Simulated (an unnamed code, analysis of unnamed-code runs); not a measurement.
## Charge state 0 of V_O (site 2) in TiAl2O5 (Cmcm)

Wanted: the geometry of V_O (site 2) at charge 0 in TiAl2O5 (Cmcm), and the states that it brings. We take a cell of 128 host atoms with 1 O taken out.

Program: the unnamed code. Level of theory: plane-wave PAW DFT, PBEsol; relaxation and single points of a defect supercell. Results are calculated unless marked as measured.

### Step 1. The starting structure

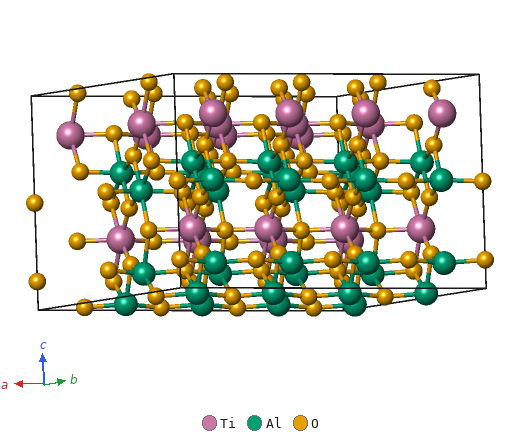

The cell as given, from a free direction (titanium pink, aluminium teal, oxygen orange). Bonds to atoms that aren't drawn are left out. Some periodic images of atoms are drawn too.

The cell holds 127 atoms: 16 Ti, 32 Al and 79 O. Cell: a = 14.415 Å, b = 10.030 Å, c = 9.641 Å, α = 90.0°, β = 90.0°, γ = 111.1°. It derives from TiAl2O5 (space group Cmcm). Nearest the centre at fractional (0.547, 0.688, 0.433): Al54 at 1.86 Å, Al86 at 1.86 Å, Al85 at 2.00 Å, Ti81 at 2.13 Å, O57 at 2.50 Å, O89 at 2.50 Å, O94 at 2.55 Å, O61 at 2.56 Å.

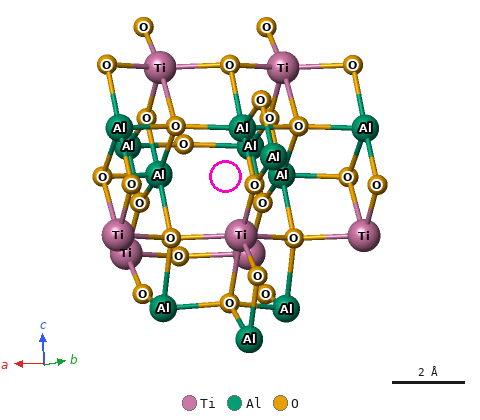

The atoms within 5 Å of the centre. A ring marks the centre wherever it is empty.

The host's dielectric constants go in as inputs: (4.04, 4.01, 4.42) for the electrons alone, (10.47, 9.50, 23.16) with the ions, from a response run on this crystal (DFPT, PBEsol) at that run's own cell.

The cell's shortest repeat is 9.6 Å.

The total moment is held at 2 μB.

### Step 2. Relaxation, PBEsol

Each atom starts 0.03 Å or so off its site in a random direction. Forces are taken at the zone centre alone. The moment is locked at 2 μB to get this spin state; other moments, where tried, are runs of their own.

q0_M2.relax_smeared/input.yaml

```yaml
crystal:
  lattice:
    - [-3.60384442, 0.0, 0.0]
    - [1.80192221, -4.68023233, 0.0]
    - [0.0, 0.0, 9.64149422]
  atoms:
    - { symbol: Ti, position: [0.31511455, 0.6302291, 0.25] }
    - { symbol: Ti, position: [0.68488545, 0.3697709, 0.75] }
    - { symbol: Al, position: [0.3592375, 0.71847499, 0.94385021] }
    - { symbol: Al, position: [0.6407625, 0.28152501, 0.05614979] }
    - { symbol: Al, position: [0.3592375, 0.71847499, 0.55614979] }
    - { symbol: Al, position: [0.6407625, 0.28152501, 0.44385021] }
    - { symbol: O, position: [0.18764941, 0.37529883, 0.06674334] }
    - { symbol: O, position: [0.81235059, 0.62470117, 0.93325666] }
    - { symbol: O, position: [0.81235059, 0.62470117, 0.56674334] }
    - { symbol: O, position: [0.18764941, 0.37529883, 0.43325666] }
    - { symbol: O, position: [0.4553213, 0.91064261, 0.11760341] }
    - { symbol: O, position: [0.5446787, 0.08935739, 0.88239659] }
    - { symbol: O, position: [0.7357844, 0.47156881, 0.25] }
    - { symbol: O, position: [0.2642156, 0.52843119, 0.75] }
    - { symbol: O, position: [0.4553213, 0.91064261, 0.38239659] }
    - { symbol: O, position: [0.5446787, 0.08935739, 0.61760341] }
  supercell: [4, 2, 1]
  defects: [{ vacancy: 89 }]
basis:
  ecutwfc: 420
  xc_grid: 2
hamiltonian:
  xc: pbesol
kpoints:
  mp_grid: { grid: [1, 1, 1] }
magnetization:
  spin_polarized: true
  initial_magnetization: 2
  spin_locking: { lock_magnetization: hard }
scf:
  occupations: { method: fermi_dirac, width: 0.01 }
  max_iter: 100
output:
  forces: true
  charged_corrections: { epsilon: [4.04, 4.01, 4.42], static_epsilon: [10.47, 9.5, 23.16] }
relax:
  f_tol: 0.01
  max_steps: 80
  random_displacement: { amplitude: 0.03, seed: 9 }
checkpoint:
  write: "../q0_M2.relax_smeared.run"
  compress: false
  write_wavefunctions: true
  write_every: 100000
```

The run is started by

```
$ dft run input.yaml --threads 4 --pin off --max-ram 7536MiB --backend cpu --events-out ev --progress --plain --runs-dir out
```

Numbers of over 12 decimals in the logs are rounded to 6 here.

Output:

```text
[... repeated set-up lines and file paths are left out, and long positions are rounded to six places ...]
Engine: dft, x86_64-unknown-linux-gnu
Pseudopotentials: kind: paw
Pseudopotential: Ti, paw, valence charge 12, recommended cutoff 420 eV (normal), Ti.paw
Pseudopotential: Al, paw, valence charge 3, recommended cutoff 420 eV (normal), Al.paw
Pseudopotential: O, paw, valence charge 6, recommended cutoff 420 eV (normal), O.paw
Functional definition: PBEsol
  exchange = pbesol_x
  correlation = pbesol_c
Crystal: 127 atoms, lattice volume = 1300.971 Å³
Basis set: ecut = 420 eV, 25385 PW (Γ), exchange–correlation on 200×144×144 points (8 copies of the dense FFT grid, shifted against one another)
Bands: 509, of which v1, the nominal top of the filled ones, is band 381 counted from 1 (380 counted from 0)
Symmetry: 1 space group operations
k-points: 1
Non-local potential: Ti, projectors of the file, l = 0: 3, l = 1: 2, l = 2: 3, l = 3: 1
Non-local potential: Al, projectors of the file, l = 0: 2, l = 1: 2, l = 2: 1
Non-local potential: O, projectors of the file, l = 0: 2, l = 1: 2, l = 2: 1
PAW form: soft (Blöchl's): semilocal exchange-correlation on the pseudo side does not see the compensation charge
PAW frozen core: Ti, regenerated for the run's functional, and the local potential with it (the file was generated under x = pbe(κ = 0.804, μ = 0.219515), c = pbe(β = 0.066725))
PAW frozen core: Al, regenerated for the run's functional, and the local potential with it (the file was generated under x = pbe(κ = 0.804, μ = 0.219515), c = pbe(β = 0.066725))
PAW frozen core: O, regenerated for the run's functional, and the local potential with it (the file was generated under x = pbe(κ = 0.804, μ = 0.219515), c = pbe(β = 0.066725))
PAW one-centre angular grid: Ti, 590 points (default); XC on 64 Gauss nodes
PAW one-centre angular grid: Al, 110 points (default); XC on 64 Gauss nodes
PAW one-centre angular grid: O, 110 points (default); XC on 64 Gauss nodes
Initial density: superposition of atomic densities (chi_scale 0.1, normalization cell, long waves kept (reshape's long-wave potential 0.25 eV rms))
Starting moments: Σ|m| = 2 μB on 127 of 127 sites
Initial wavefunctions: pseudopotential atomic-orbital guess
Functional: x = pbesol(κ = 0.804, μ = 0.123457), c = pbesol(β = 0.046)
SCF iter   1: F=—  HF=-100899.062256 eV  |F-HF|=—  |Δ(HF+E_count)|=         —  Δρ=4.82e-2 (↑4.82e-2 ↓4.26e-2)  dr2=1.58e2  dr2_m=1.16e0  M=2.000 μB ∫|m|=2.059 μB  β_m=0.30  ethr=3.10e-3  ⟨swp⟩=6.0  Hψ=4008  notcnv=0  defer=182
preconditioner: auto → Resta (q_TF=auto, 2.496 Å⁻¹)  ε∞=5.4  [insulator: Δε(μ)=0.217 eV  Ē_g=12.413 eV  σ=0.010 eV  W_gap=1.00  n_scr=328 (ndim 8)  ℏωp=25.9 eV  f_vac=0.000  D(μ)=0.00/eV (n_scr^D=0)  ε∞_Penn≈5.4]
spin=Collinear: Resta preconditioning applied to the charge; magnetization (m = ρ↑ − ρ↓) channel mixes plain (no charge-response kernel on spin).
SCF iter   2: F=—  HF=-100873.728003 eV  |F-HF|=—  |Δ(HF+E_count)|=    2.53e1  Δρ=2.83e-2 (↑2.83e-2 ↓2.72e-2)  dr2=5.45e1  dr2_m=2.35e-1  M=2.000 μB ∫|m|=2.045 μB  β_m=0.42  ethr=3.10e-3  ⟨swp⟩=2.0  Hψ=1932  notcnv=0  defer=228
SCF iter   3: F=—  HF=-100863.220341 eV  |F-HF|=—  |Δ(HF+E_count)|=    1.05e1  Δρ=2.54e-2 (↑2.54e-2 ↓1.71e-2)  dr2=3.18e1  dr2_m=6.07e-1  M=2.000 μB ∫|m|=2.148 μB  β_m=0.41  ethr=3.10e-3  ⟨swp⟩=2.5  Hψ=2351  notcnv=0  defer=231
SCF iter   4: F=—  HF=-100859.474348 eV  |F-HF|=—  |Δ(HF+E_count)|=    3.75e0  Δρ=1.12e-2 (↑1.12e-2 ↓9.18e-3)  dr2=4.39e0  dr2_m=8.83e-2  M=2.000 μB ∫|m|=2.110 μB  β_m=0.48  ethr=3.10e-3  ⟨swp⟩=3.0  Hψ=2316  notcnv=0  defer=233
SCF iter   5: F=—  HF=-100859.133821 eV  |F-HF|=—  |Δ(HF+E_count)|=   3.41e-1  Δρ=8.38e-3 (↑8.38e-3 ↓4.68e-3)  dr2=2.81e0  dr2_m=1.14e-1  M=2.000 μB ∫|m|=2.146 μB  β_m=0.45  ethr=5.76e-4  ⟨swp⟩=4.0  Hψ=2367  notcnv=0  defer=223
SCF iter   6: F=—  HF=-100859.074644 eV  |F-HF|=—  |Δ(HF+E_count)|=   5.92e-2  Δρ=6.09e-3 (↑6.09e-3 ↓2.31e-3)  dr2=1.18e0  dr2_m=8.46e-2  M=2.000 μB ∫|m|=2.167 μB  β_m=0.44  ethr=3.69e-4  ⟨swp⟩=4.0  Hψ=2763  notcnv=0  defer=227
SCF iter   7: F=—  HF=-100859.033421 eV  |F-HF|=—  |Δ(HF+E_count)|=   4.12e-2  Δρ=2.15e-3 (↑2.15e-3 ↓1.19e-3)  dr2=1.78e-1  dr2_m=9.41e-3  M=2.000 μB ∫|m|=2.152 μB  β_m=0.48  ethr=1.55e-4  ⟨swp⟩=5.0  Hψ=2770  notcnv=0  defer=224
SCF iter   8: F=—  HF=-100859.064660 eV  |F-HF|=—  |Δ(HF+E_count)|=   3.12e-2  Δρ=2.33e-3 (↑2.33e-3 ↓7.67e-4)  dr2=1.77e-1  dr2_m=1.45e-2  M=2.000 μB ∫|m|=2.176 μB  β_m=0.48  ethr=2.33e-5  ⟨swp⟩=7.5  Hψ=1642  notcnv=0  defer=224
SCF iter   9: F=—  HF=-100859.081634 eV  |F-HF|=—  |Δ(HF+E_count)|=   1.70e-2  Δρ=9.56e-4 (↑9.56e-4 ↓4.66e-4)  dr2=3.74e-2  dr2_m=1.61e-3  M=2.000 μB ∫|m|=2.165 μB  β_m=0.55  ethr=2.33e-5  ⟨swp⟩=6.5  Hψ=1231  notcnv=0  defer=222
SCF iter  10: F=—  HF=-100859.090656 eV  |F-HF|=—  |Δ(HF+E_count)|=   9.02e-3  Δρ=5.89e-4 (↑5.89e-4 ↓3.20e-4)  dr2=1.53e-2  dr2_m=4.95e-4  M=2.000 μB ∫|m|=2.166 μB  β_m=0.49  ethr=4.91e-6  ⟨swp⟩=6.5  Hψ=1828  notcnv=0  defer=222
SCF iter  11: F=—  HF=-100859.093419 eV  |F-HF|=—  |Δ(HF+E_count)|=   2.76e-3  Δρ=2.43e-4 (↑2.43e-4 ↓1.43e-4)  dr2=2.65e-3  dr2_m=1.01e-4  M=2.000 μB ∫|m|=2.167 μB  β_m=0.51  ethr=2.01e-6  ⟨swp⟩=6.0  Hψ=1642  notcnv=0  defer=222
SCF iter  12: F=—  HF=-100859.094582 eV  |F-HF|=—  |Δ(HF+E_count)|=   1.16e-3  Δρ=2.18e-4 (↑2.18e-4 ↓8.37e-5)  dr2=1.48e-3  dr2_m=1.21e-4  M=2.000 μB ∫|m|=2.167 μB  β_m=0.54  ethr=3.48e-7  ⟨swp⟩=4.0  Hψ=1754  notcnv=0  defer=222
SCF iter  13: F=—  HF=-100859.095999 eV  |F-HF|=—  |Δ(HF+E_count)|=   1.42e-3  Δρ=7.78e-5 (↑7.78e-5 ↓5.12e-5)  dr2=2.57e-4  dr2_m=8.90e-6  M=2.000 μB ∫|m|=2.168 μB  β_m=0.51  ethr=1.95e-7  ⟨swp⟩=2.0  Hψ=1534  notcnv=0  defer=222
SCF iter  14: F=—  HF=-100859.096049 eV  |F-HF|=—  |Δ(HF+E_count)|=   5.04e-5  Δρ=6.56e-5 (↑6.56e-5 ↓2.72e-5)  dr2=1.27e-4  dr2_m=1.25e-5  M=2.000 μB ∫|m|=2.167 μB  β_m=0.53  ethr=3.37e-8  ⟨swp⟩=2.5  Hψ=1463  notcnv=0  defer=222
SCF iter  15: F=—  HF=-100859.096061 eV  |F-HF|=—  |Δ(HF+E_count)|=   1.19e-5  Δρ=2.26e-5 (↑2.26e-5 ↓1.88e-5)  dr2=2.10e-5  dr2_m=3.68e-7  M=2.000 μB ∫|m|=2.167 μB  β_m=0.52  ethr=1.67e-8  ⟨swp⟩=2.0  Hψ=1500  notcnv=0  defer=222
SCF iter  16: F=—  HF=-100859.096067 eV  |F-HF|=—  |Δ(HF+E_count)|=   5.52e-6  Δρ=1.51e-5 (↑1.51e-5 ↓9.27e-6)  dr2=8.15e-6  dr2_m=3.83e-7  M=2.000 μB ∫|m|=2.167 μB  β_m=0.56  ethr=2.75e-9  ⟨swp⟩=2.0  Hψ=1527  notcnv=0  defer=222
SCF iter  17: F=—  HF=-100859.096068 eV  |F-HF|=—  |Δ(HF+E_count)|=   1.58e-6  Δρ=1.04e-5 (↑1.04e-5 ↓6.43e-6)  dr2=5.33e-6  dr2_m=1.67e-7  M=2.000 μB ∫|m|=2.167 μB  β_m=0.50  ethr=1.07e-9  ⟨swp⟩=2.0  Hψ=1557  notcnv=0  defer=222
[...]
greatest PAW one-centre occupation: 0.999 electrons in one spin orbital (limit 2), on the Ti atom at site 1 (counted from 0), in its partial waves of l = 0
relax step   1: F+E_penalty+E_count = -100859.09606871 eV  Δ(F+E_penalty+E_count) = +0.000e0 eV  max|allowed force component| = 2.126e0 eV/Å  Δτ_max = 0.0000 Å  (19 SCF iters, dr2 threshold 2.50e-6 eV, accepted)
[... the SCF cycles and remarks between the steps are left out from here to the last step ...]
relax step   2: F+E_penalty+E_count = -100860.29945314 eV  Δ(F+E_penalty+E_count) = -1.203e0 eV  max|allowed force component| = 8.918e-1 eV/Å  Δτ_max = 0.0756 Å  (9 SCF iters, dr2 threshold 1.00e-4 eV, accepted)
relax step   3: F+E_penalty+E_count = -100860.87379962 eV  Δ(F+E_penalty+E_count) = -5.743e-1 eV  max|allowed force component| = 1.513e-1 eV/Å  Δτ_max = 0.1059 Å  (11 SCF iters, dr2 threshold 4.97e-5 eV, accepted)
relax step   4: F+E_penalty+E_count = -100860.88460242 eV  Δ(F+E_penalty+E_count) = -1.080e-2 eV  max|allowed force component| = 6.812e-2 eV/Å  Δτ_max = 0.0210 Å  (10 SCF iters, dr2 threshold 1.43e-6 eV, accepted)
relax step   5: F+E_penalty+E_count = -100860.88650902 eV  Δ(F+E_penalty+E_count) = -1.907e-3 eV  max|allowed force component| = 1.315e-2 eV/Å  Δτ_max = 0.0069 Å  (10 SCF iters, dr2 threshold 2.90e-7 eV, accepted)
SCF iter   1: F=—  HF=-100860.885467 eV  |F-HF|=—  |Δ(HF+E_count)|=         —  Δρ=5.25e-5 (↑5.25e-5 ↓5.25e-5)  dr2=8.84e-5  dr2_m=9.01e-7  M=2.000 μB ∫|m|=2.241 μB  β_m=0.30  ethr=1.61e-7  ⟨swp⟩=4.0  Hψ=2379  notcnv=0  defer=211
SCF iter   2: F=—  HF=-100860.886579 eV  |F-HF|=—  |Δ(HF+E_count)|=   1.11e-3  Δρ=3.65e-5 (↑3.64e-5 ↓3.65e-5)  dr2=4.21e-5  dr2_m=4.64e-7  M=2.000 μB ∫|m|=2.241 μB  β_m=0.60  ethr=1.16e-8  ⟨swp⟩=1.0  Hψ=1172  notcnv=0  defer=211
SCF iter   3: F=—  HF=-100860.886572 eV  |F-HF|=—  |Δ(HF+E_count)|=   7.47e-6  Δρ=2.40e-5 (↑2.40e-5 ↓1.20e-5)  dr2=2.35e-5  dr2_m=9.02e-7  M=2.000 μB ∫|m|=2.241 μB  β_m=0.50  ethr=5.53e-9  ⟨swp⟩=2.0  Hψ=1535  notcnv=0  defer=211
SCF iter   4: F=—  HF=-100860.886570 eV  |F-HF|=—  |Δ(HF+E_count)|=   1.98e-6  Δρ=1.02e-5 (↑1.02e-5 ↓4.92e-6)  dr2=4.32e-6  dr2_m=1.65e-7  M=2.000 μB ∫|m|=2.241 μB  β_m=0.45  ethr=3.08e-9  ⟨swp⟩=2.0  Hψ=1532  notcnv=0  defer=211
SCF iter   5: F=—  HF=-100860.886570 eV  |F-HF|=—  |Δ(HF+E_count)|=   2.80e-7  Δρ=3.30e-6 (↑3.30e-6 ↓2.69e-6)  dr2=4.72e-7  dr2_m=7.54e-9  M=2.000 μB ∫|m|=2.241 μB  β_m=0.50  ethr=5.67e-10  ⟨swp⟩=2.5  Hψ=1312  notcnv=0  defer=211
SCF iter   6: F=—  HF=-100860.886570 eV  |F-HF|=—  |Δ(HF+E_count)|=   3.93e-9  Δρ=2.38e-6 (↑2.38e-6 ↓1.42e-6)  dr2=2.26e-7  dr2_m=8.16e-9  M=2.000 μB ∫|m|=2.241 μB  β_m=0.48  ethr=6.19e-11  ⟨swp⟩=2.0  Hψ=1540  notcnv=0  defer=211
iter 7 did not close the SCF: its close was put off for a magnetic moment that had not settled (scf_convergence_deferred on its scf_iter line)
SCF iter   7: F=-100860.886570 eV  HF=-100860.886570 eV  |F-HF|=1.69e-8  |Δ(HF+E_count)|=   3.14e-9  Δρ=9.53e-7 (↑9.53e-7 ↓6.63e-7)  dr2=4.00e-8  dr2_m=1.09e-9  M=2.000 μB ∫|m|=2.241 μB  β_m=0.47  ethr=1.31e-11  ⟨swp⟩=2.0  Hψ=2550  notcnv=0
SCF iter   8: F=-100860.886570 eV  HF=-100860.886570 eV  |F-HF|=5.09e-10  |Δ(HF+E_count)|=   3.09e-9  Δρ=4.98e-7 (↑4.98e-7 ↓3.81e-7)  dr2=9.79e-9  dr2_m=3.57e-10  M=2.000 μB ∫|m|=2.241 μB  ethr=5.25e-12  ⟨swp⟩=1.0  Hψ=2557  notcnv=0
SCF 6 converged in 8 iterations: F = -100860.886570 eV  dr2 = 9.79e-9
relax step   6: F+E_penalty+E_count = -100860.88656956 eV  Δ(F+E_penalty+E_count) = -6.054e-5 eV  max|allowed force component| = 5.694e-3 eV/Å  Δτ_max = 0.0020 Å  (8 SCF iters, accepted)
NSCF: frozen V_eff on 1 k-points
the band table was solved once a step of the walk had ended and its energy, with any forces and stress, was formed, with the checks that follow a solve (4156 applications of the Hamiltonian). They found nothing against the state; [...]
SCF converged after 8 iterations
Stability checked in part: among states of this total moment the steps that led to this state did not find it unstable. No probe was made; neither looks for a lower state of another moment (fixed_total_moment; see scf.lower_state_search)
Magnetization: 2.0000 μB (382.0000 up, 380.0000 down)
Absolute magnetization: 2.2411 μB (∫|ρ↑−ρ↓|, with the PAW one-centre terms)
Spin contamination: 0.0042 ħ² per cell (⟨S²⟩ above its minimum at these occupations)
Per-site moments (μB) at R_I (Å): [(0.035326, 0.757138), (0.035519, 0.754987), (0.00011757, 0.755579), [... 124 left out ...]
Free energy (F): -100860.886570 eV
Harris-Foulkes:  -100860.886570 eV  (|F-HF|=5.09e-10)
Internal energy: -100860.886562 eV  (E = F + TS)
E sigma→0 (E₀):  -100860.886566 eV
Entropy (-TS):   -0.000007 eV (-0.000 meV/atom)
Fermi energy:    9.896414 (↑ 9.924496, ↓ 8.370988) eV
--- Per-component energies (eV) ---
  E_band       = -3728.071561
  E_kinetic    = 19207.707634
  E_local      = -49274.058003  (includes V_loc(G=0)·N_el)
  E_nonlocal   = 4179.535977
  E_hartree    = 19096.755332
  E_xc         = -8658.483466
  E_vxc        = -10390.928574  (∫ρ·V_xc dr)
  E_paw        = -42942.514257  (= ΣΔE_a)
  E_vpaw       = -5644.038305  (= ΣTr[D̂ρ^β])
  E_aug_tail   = 0.198203  (compensation charges beyond the density's cutoff)
  E_ewald      = -42475.658326
  E_core_change = 5.630343  (= ΣΔE_core)
  E_smearing   = -0.000007  (= −TS)
  E_closure    = 0.000000  (closes the sum)
  Σ components = -100860.886570   (vs F -100860.886570, Δ=0.00e0)
--- Forces (eV/Å), atoms counted from 1 ---
  atom   1  Ti    -0.00287663    -0.00007531     0.00028184
  atom   2  Ti     0.00442272    -0.00069383    -0.00041383
  [... 51 atoms left out ...]
  atom  54  Al     0.00016052    -0.00009832     0.00060549
  [... 2 atoms left out ...]
  atom  57  O     -0.00070866     0.00047873    -0.00073879
  [... 3 atoms left out ...]
  atom  61  O     -0.00009637     0.00075718     0.00001122
  [... 2 atoms left out ...]
  atom  64  O      0.00011400    -0.00026564    -0.00021305
  [... 16 atoms left out ...]
  atom  81  Ti     0.00061056    -0.00138663    -0.00143321
  [... 3 atoms left out ...]
  atom  85  Al     0.00045713    -0.00050114     0.00070138
  atom  86  Al    -0.00266408    -0.00055018     0.00129259
  [... 2 atoms left out ...]
  atom  89  O      0.00019130     0.00014490     0.00053800
  [... 2 atoms left out ...]
  atom  92  O      0.00089244     0.00012540     0.00091908
  [... 1 atom left out ...]
  atom  94  O     -0.00086459     0.00001880     0.00053132
  [... 33 atoms left out ...]
  max |Σ_I F_I| component: 1.98e-5 eV/Å
--- Band table (eV) ---
  k-point 0 ↑: bands = ["-49.1500", "-49.1450", "-49.1225", "-49.1199", [... 501 left out ...] "17.4007", "17.4905", "17.5514", "17.6395"]
  k-point 0 ↓: bands = ["-49.0436", "-49.0413", "-49.0354", "-49.0234", [... 501 left out ...] "17.4123", "17.5568", "17.5861", "17.6713"]
--- Relaxed structure (6 steps of the walk, 6 accepted, 0 SCFs on fresh bases) ---
  F+E_penalty+E_count = -100860.88656956 eV   max|allowed force component| = 5.694e-3 eV/Å
  atoms:
    - { symbol: Ti, position: [0.078675, 0.314471, 0.250238] }
    - { symbol: Ti, position: [0.171229, 0.185155, 0.749637] }
    [... 51 atoms left out ...]
    - { symbol: Al, position: [0.401018, 0.635673, 0.442890] }
    [... 2 atoms left out ...]
    - { symbol: O, position: [0.457021, 0.803570, 0.557283] }
    [... 3 atoms left out ...]
    - { symbol: O, position: [0.436179, 0.730375, 0.261614] }
    [... 2 atoms left out ...]
    - { symbol: O, position: [0.389412, 0.543149, 0.614921] }
    [... 16 atoms left out ...]
    - { symbol: Ti, position: [0.579437, 0.817584, 0.246031] }
    [... 3 atoms left out ...]
    - { symbol: Al, position: [0.592916, 0.871982, 0.567810] }
    - { symbol: Al, position: [0.667406, 0.637435, 0.442774] }
    [... 2 atoms left out ...]
    - { symbol: O, position: [0.695426, 0.805264, 0.557568] }
    [... 2 atoms left out ...]
    - { symbol: O, position: [0.679873, 0.731847, 0.260982] }
    [... 1 atom left out ...]
    - { symbol: O, position: [0.612213, 0.949469, 0.387561] }
    [... 33 atoms left out ...]
```

Wall time 5.3 min (4 threads of Intel Xeon Platinum 8259CL at 2.50GHz (Skylake/Cascade Lake), shared host); peak memory 4.1 GiB.

(Continued in part 2 of 2.)

[Logs are printed without paths, hosts, clocks, repeated set-up lines and the standing remarks that a program may print on its own settings, such as how far it seeks lower states.]

[Hosts, paths, dates, database ids (printed as entryN), source tags and the programs' standing remarks are cut or masked in the printed files.]

[A defect's name tells the site on which it was built; relaxed atoms can leave that site.]

[For some hosts the program warned that the k-mesh of the response run may be too coarse for force constants and the static dielectric constant; such warnings are not shown here.]
